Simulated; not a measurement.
# CHOSi (sextet): inputs that go wrong

3 inputs are run for CHOSi (sextet) as typed; the log has to tell whether the result can be used and what must change.

Program: an electronic-structure code, Gaussian basis. Level of theory: the settings change from run to run. These are calculated values, not measurements.

20 further runs of the same task are left out: 10 that didn't finish, 10 set aside as unsound or not needed. Runs told in other sessions of the task aren't counted.

## (1) The geometry

The geometry is a PBE0/def2-TZVP stationary point (not a proven minimum) of the parent state, kept for this charge and spin.

4 atoms, charge 0, spin multiplicity 6.

Atoms are counted from 1 here; the program's logs count them from 0.

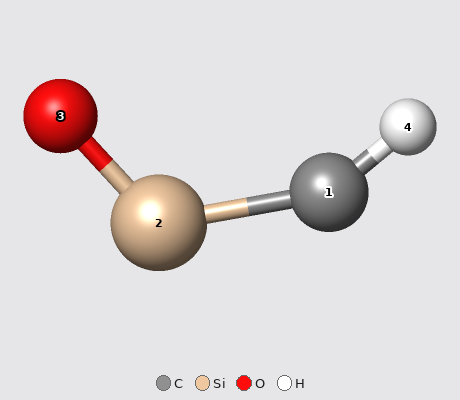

The geometry (carbon grey, silicon light orange, oxygen red, hydrogen white); atoms are numbered from 1 in the order of the file.

## (2) Attempt 1

Input file in.yaml:

```yaml
crystal:
  periodic: [false, false, false]
  atoms:
    - {symbol: C, position_ang: [0.000000, -0.231556, 1.642911]}
    - {symbol: Si, position_ang: [0.000000, 0.419511, -0.056146]}
    - {symbol: O, position_ang: [0.000000, -0.495400, -1.281834]}
    - {symbol: H, position_ang: [0.000000, -1.066454, 2.334393]}
basis:
  gaussian: {orbitals: aug-cc-pVTZ}
magnetization: {spin_polarized: false, initial_magnetization: 5}
correlation: {method: fci, electrons: all, diis_vectors: 1}
accuracy: high
```

The run is started by

```sh
> dft run in.yaml --threads 1 --pin off --events-out ev --progress --plain --max-ram 2393MiB
```

Output:

```text
Error: "diis_vectors" apply only to coupled cluster; leave them out
```

Wall time 0.03 s (1 thread of Arm Neoverse N1, shared host).

Diagnosis: The run was refused. It says: «"diis_vectors" apply only to coupled cluster».

## (3) Attempt 2

Input file in.yaml:

```yaml
crystal:
  periodic: [false, false, false]
  atoms:
    - {symbol: C, position_ang: [0.000000, -0.231556, 1.642911]}
    - {symbol: Si, position_ang: [0.000000, 0.419511, -0.056146]}
    - {symbol: O, position_ang: [0.000000, -0.495400, -1.281834]}
    - {symbol: H, position_ang: [0.000000, -1.066454, 2.334393]}
basis:
  gaussian: {orbitals: STO-3G}
magnetization: {spin_polarized: true, initial_magnetization: 11}
hamiltonian: {xc: hf, pseudopotentials: {relativity: scalar}}
scf: {lower_state_search: light}
output: {orbitals: {seedname: orbitals}}
```

Launched as before.

Output:

```text
Functional definition: HF
  name "HF"
  cite "Fock, Z. Phys. 61, 126 (1930) doi:10.1007/BF01340294"
  parent pbe
  exchange = exact_x
  correlation = 0
246 factors; integrals over basis functions are off by at most 2.7e-5 eV
mean field evaluation 1: about -10766.0262 eV, gradient 1.8e1 eV
mean field evaluation 2: about -10766.3344 eV, gradient 1.8e1 eV
mean field evaluation 4: about -10777.1326 eV, gradient 1.4e0 eV
mean field evaluation 8: about -10777.1620 eV, gradient 2.3e-5 eV
mean field evaluation 16: about -10777.1555 eV, gradient 3.2e-1 eV
mean field evaluation 32: about -10777.1620 eV, gradient 2.3e-5 eV
mean field -10777.16197655 eV, -396.0533976156 hartree, gradient 2.3e-5 eV, S^2 35.750000; 0 other end points of the search recorded, 0 dependent functions left out
reference -10777.16197655 eV, -396.0533976156 hartree; 20, 9 occupied and 0, 11 virtual orbitals, 246 factors
Total energy: -10777.16197655 eV, -396.0533976156 hartree
Relativity: scalar
```

Wall time 0.18 s (1 thread of Arm Neoverse N1, shared host).

**Diagnosis.** The run converged, which proves nothing about the input. Far too many unpaired electrons are asked for. Its energy belongs to the state of multiplicity 12, not to the sextet that was meant. Cure: set initial_magnetization to that of the wanted state.

## (4) Attempt 3

Input file in.yaml:

```yaml
crystal:
  periodic: [false, false, false]
  atoms:
    - {symbol: C, position_ang: [0.000000, -0.231556, 1.642911]}
    - {symbol: Si, position_ang: [0.000000, 0.419511, -0.056146]}
    - {symbol: O, position_ang: [0.000000, -0.495400, -1.281834]}
    - {symbol: H, position_ang: [0.000000, -1.066454, 2.334393]}
basis:
  gaussian: {orbitals: cc-pVDZ}
magnetization: {spin_polarized: false, initial_magnetization: 9}
correlation: {method: ccsd_t, electrons: outside_noble_gas}
accuracy: high
output: {forces: true}
```

Same command.

Output, cut to the lines that bear on the results:

```text
Functional definition: HF
  name "HF"
  cite "Fock, Z. Phys. 61, 126 (1930) doi:10.1007/BF01340294"
  parent pbe
[...]
1053 factors; integrals over basis functions are off by at most 3.5e-9 eV
[...]
mean field -10919.99131667 eV, -401.3022790517 hartree, gradient 6.0e-8 eV, S^2 24.750000; 4 other end points of the search recorded, 0 dependent functions left out
[...]
determinant -10919.99131667 eV, -401.3022790517 hartree, with singles and doubles -10926.98121565 eV, -401.5591531013 hartree
determinant -10917.78915075 eV, -401.2213509468 hartree, with singles and doubles -10924.76414019 eV, -401.4776770809 hartree
determinant -10917.78550705 eV, -401.2212170434 hartree, with singles and doubles -10924.80640282 eV, -401.4792302040 hartree
7 core orbitals not correlated: weight in the atoms' cores, before any rotation towards them, 1.000 or more for the frozen orbitals, at most 0.000 for the correlated occupied ones
reference -10919.99131667 eV, -401.3022790517 hartree; 12, 3 occupied and 32, 41 virtual orbitals, 1053 factors
second order -5.65132730 eV of doubles, -0.15690004 eV of singles
cycle   1  -6.99010896 eV  change   -2.1e-4 eV  update   4.2e-3
[...]
cycle  28  -6.99523816 eV  change  -5.9e-10 eV  update  9.6e-10
perturbative correction -0.16045476 eV, -0.0058966037 hartree
[...]
Total energy: -10927.14700959 eV, -401.5652459163 hartree
Atom 0 at     0.000000    -0.231556     1.642911 Å, force    -0.000000     2.035012     7.372029 eV/Å
Atom 1 at     0.000000     0.419511    -0.056146 Å, force    -0.000000    15.169671     6.160813 eV/Å
Atom 2 at     0.000000    -0.495400    -1.281834 Å, force     0.000000   -11.967873   -16.989570 eV/Å
Atom 3 at     0.000000    -1.066454     2.334393 Å, force    -0.000000    -5.236810     3.456728 eV/Å
Dipole moment:    -0.000000    -0.452209    -0.138270 e Å
```

Run time: 43 s. Hardware: 1 thread of Arm Neoverse N1, shared host.

**Diagnosis.** The run converged, which proves nothing about the input. Far too many unpaired electrons are asked for. Its energy belongs to the state of multiplicity 10, not to the sextet that was meant. Fix: set initial_magnetization to that of the wanted state.

## (5) Summary

```tsv
attempt	level	ended	cause	time
1	FCI/aug-cc-pVTZ	refused	"diis_vectors" apply only to coupled cluster	0.03 s
2	HF (UHF)/STO-3G	converged	far too many unpaired electrons are asked for	0.18 s
3	CCSD(T) on ROHF/cc-pVDZ	converged	far too many unpaired electrons are asked for	43 s
```

1 refused, 2 converged. The input that converges on a wrong geometry or spin is the dangerous one: no error points at it, so geometry and ⟨S²⟩ have to be checked.
